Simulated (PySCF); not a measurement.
C3H9Ga: single-point calculation

- system: C3H9Ga, SMILES C[Ga](C)C
- method: M06-L/def2-SVP, RKS (PySCF 2.14.0)

The geometry comes from this level: PBE0-D4/def2-TZVP.

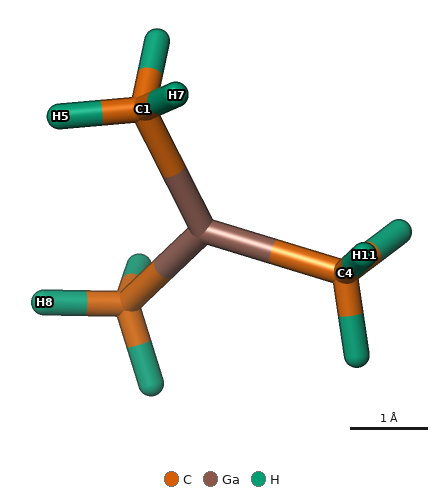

Fig. 1: The input geometry (stick view, seen at a tilt; atoms are numbered from 1 in the order of the input). Sticks mark near contacts. Bond lengths as drawn: C–Ga 1.98 Å and C–H 1.09 to 1.10 Å.

Summary:

| quantity | value |
| --- | --- |
| outcome | converged |
| total energy | −2044.186301 hartree |
| basis functions | 119 |
| HOMO | −6.28 eV |
| LUMO | −0.87 eV |
| dipole moment | 0.11 D |
| hardware | 1 thread of Intel Xeon @ 2.50GHz (Skylake/Cascade Lake), 189 GiB of memory available, shared host |
| wall time | 1.7 min |
| peak memory | 0.71 GiB |

The input (job.py):
```python
from pyscf import gto, dft

system = gto.M(
    atom='''
C     -0.730587     3.142123    -1.870886
Ga     0.058487    -0.028762    -0.062985
C      2.653742    -0.032201     2.622127
C     -1.861021    -3.140952    -0.818459
H      0.937266     4.337942    -2.089225
H     -2.114415     4.224672    -0.775978
H     -1.554035     2.795925    -3.730527
H      4.170909     1.310223     2.228252
H      3.473600    -1.903238     2.911029
H      1.783939     0.541482     4.411018
H     -2.490017    -3.203823    -2.782773
H     -3.556975    -3.199117     0.367476
H     -0.770933    -4.844294    -0.409088
''',
    basis='def2-svp',
    unit='bohr',
    verbose=4,
    max_memory=1860,
    spin=0,
    charge=0,
)

calc0 = dft.RKS(system, xc='m06-l')
calc0.conv_tol = 1e-10
calc0.grids.level = 5
calc0.kernel()
if not calc0.converged:
    calc0 = calc0.newton().run(calc0.mo_coeff, calc0.mo_occ)

energy = calc0.e_tot
print(f'total energy: {energy:.8f} hartree')
```

Run as:
```bash
OMP_NUM_THREADS=1 python job.py
```

Output:
```
PySCF version 2.14.0

[INPUT] num. atoms = 13
[INPUT] num. electrons = 58
[INPUT] charge = 0
[INPUT] spin (= nelec alpha-beta = 2S) = 0
[INPUT] symmetry False subgroup None
[INPUT] Mole.unit = bohr
[INPUT] Symbol           X                Y                Z      unit          X                Y                Z       unit  Magmom
[INPUT]  1 C     -0.386609990994   1.662739885508  -0.990030235429 AA   -0.730587000000   3.142123000000  -1.870886000000 Bohr   0.0
[INPUT]  2 Ga     0.030949987535  -0.015220194940  -0.033330226630 AA    0.058487000000  -0.028762000000  -0.062985000000 Bohr   0.0
[INPUT]  3 C      1.404299790061  -0.017040035369   1.387569852538 AA    2.653742000000  -0.032201000000   2.622127000000 Bohr   0.0
[INPUT]  4 C     -0.984809902244  -1.662120218994  -0.433109850872 AA   -1.861021000000  -3.140952000000  -0.818459000000 Bohr   0.0
[INPUT]  5 H      0.495979807770   2.295540048693  -1.105570258484 AA    0.937266000000   4.337942000000  -2.089225000000 Bohr   0.0
[INPUT]  6 H     -1.118900232427   2.235600146012  -0.410629873775 AA   -2.114415000000   4.224672000000  -0.775978000000 Bohr   0.0
[INPUT]  7 H     -0.822359906972   1.479539793442  -1.974109873122 AA   -1.554035000000   2.795925000000  -3.730527000000 Bohr   0.0
[INPUT]  8 H      2.207149991621   0.693340152823   1.179140178587 AA    4.170909000000   1.310223000000   2.228252000000 Bohr   0.0
[INPUT]  9 H      1.838149959852  -1.007150176557   1.540450207127 AA    3.473600000000  -1.903238000000   2.911029000000 Bohr   0.0
[INPUT] 10 H      0.944019864471   0.286539934523   2.334210202558 AA    1.783939000000   0.541482000000   4.411018000000 Bohr   0.0
[INPUT] 11 H     -1.317660251203  -1.695390119421  -1.472580054763 AA   -2.490017000000  -3.203823000000  -2.782773000000 Bohr   0.0
[INPUT] 12 H     -1.882270109812  -1.692899811467   0.194459924760 AA   -3.556975000000  -3.199117000000   0.367476000000 Bohr   0.0
[INPUT] 13 H     -0.407960174746  -2.563489987796  -0.216480046861 AA   -0.770933000000  -4.844294000000  -0.409088000000 Bohr   0.0

nuclear repulsion = 270.359012640265
number of shells = 57
number of NR pGTOs = 209
number of NR cGTOs = 119
basis = def2-svp
ecp = {}

******** <class 'pyscf.dft.rks.RKS'> ********
method = RKS
initial guess = minao
damping factor = 0
level_shift factor = 0
DIIS = <class 'pyscf.scf.diis.CDIIS'>
diis_start_cycle = 1
diis_space = 8
diis_damp = 0
SCF conv_tol = 1e-10
SCF conv_tol_grad = None
SCF max_cycles = 50
direct_scf = True
direct_scf_tol = 1e-13
XC library pyscf.dft.libxc version 7.0.0
    S. Lehtola, C. Steigemann, M. J.T. Oliveira, and M. A.L. Marques.,  SoftwareX 7, 1–5 (2018)
XC functionals = m06-l
    Y. Zhao and D. G. Truhlar.,  Theor. Chem. Acc. 120, 215 (2008)
radial grids:
    Treutler-Ahlrichs [JCP 102, 346 (1995); DOI:10.1063/1.469408] (M4) radial grids

becke partition: Becke, JCP 88, 2547 (1988); DOI:10.1063/1.454033
pruning grids: <function nwchem_prune>
grids dens level: 5
symmetrized grids: False
atomic radii adjust function: <function treutler_atomic_radii_adjust>
small_rho_cutoff = 0
Set gradient conv threshold to 1e-05
Initial guess from minao.
tot grids = 386072
init E= -2043.43912446005
  HOMO = -0.329431499365682  LUMO = -0.069822404415802  gap/eV = 7.06432
cycle= 1 E= -2044.02936336726  delta_E= -0.59  |g|= 0.835  |ddm|= 3.46
  HOMO = -0.158701555641725  LUMO = -0.0300915454127826  gap/eV = 3.49966
cycle= 2 E= -2043.88130400353  delta_E= 0.148  |g|= 1.17  |ddm|= 1.82
  HOMO = -0.227810348702883  LUMO = -0.0297838790783658  gap/eV = 5.38857
cycle= 3 E= -2044.18583178563  delta_E= -0.305  |g|= 0.061  |ddm|= 1.11
  HOMO = -0.233209173550845  LUMO = -0.0326124655555882  gap/eV = 5.45851
cycle= 4 E= -2044.18615848262  delta_E= -0.000327  |g|= 0.0268  |ddm|= 0.0589
  HOMO = -0.230799624838085  LUMO = -0.031724792500766  gap/eV = 5.41710
cycle= 5 E= -2044.18629960936  delta_E= -0.000141  |g|= 0.00208  |ddm|= 0.0203
  HOMO = -0.231044747878697  LUMO = -0.032176136723908  gap/eV = 5.41149
cycle= 6 E= -2044.1863005295  delta_E= -9.2e-07  |g|= 0.000865  |ddm|= 0.0047
  HOMO = -0.230960310263164  LUMO = -0.0320734917769303  gap/eV = 5.41199
cycle= 7 E= -2044.18630076823  delta_E= -2.39e-07  |g|= 0.000152  |ddm|= 0.00144
  HOMO = -0.230952983941018  LUMO = -0.0320672682642971  gap/eV = 5.41196
cycle= 8 E= -2044.18630077509  delta_E= -6.86e-09  |g|= 2.95e-05  |ddm|= 0.000216
  HOMO = -0.230956334275351  LUMO = -0.03207185854524  gap/eV = 5.41192
cycle= 9 E= -2044.1863007754  delta_E= -3.14e-10  |g|= 9.98e-06  |ddm|= 6.09e-05
  HOMO = -0.230955025077418  LUMO = -0.0320712491292463  gap/eV = 5.41190
cycle= 10 E= -2044.18630077542  delta_E= -2e-11  |g|= 3.74e-06  |ddm|= 1.36e-05
  HOMO = -0.230955336637193  LUMO = -0.0320709065959588  gap/eV = 5.41192
```

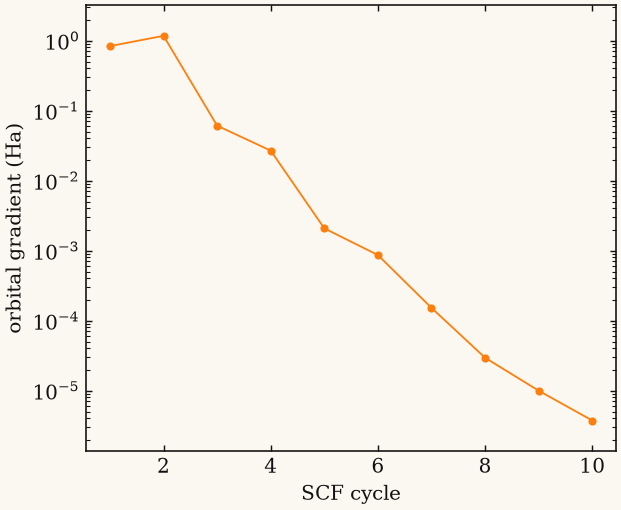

Fig. 2: Convergence of the self-consistent field: orbital gradient against the SCF cycle. The residual falls almost steadily, with no more than small rises.

```
Extra cycle  E= -2044.18630077542  delta_E= 1.82e-12  |g|= 5.93e-06  |ddm|= 1.03e-05
converged SCF energy = -2044.18630077542
total energy: -2044.18630078 hartree
```

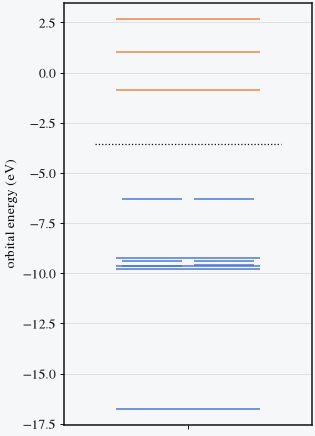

Fig. 3: Orbital energies near the frontier; the dotted line parts filled from empty levels, and levels within 0.02 eV of each other stand side by side. Highest filled −6.28 eV, lowest empty −0.87 eV, 5.41 eV apart.
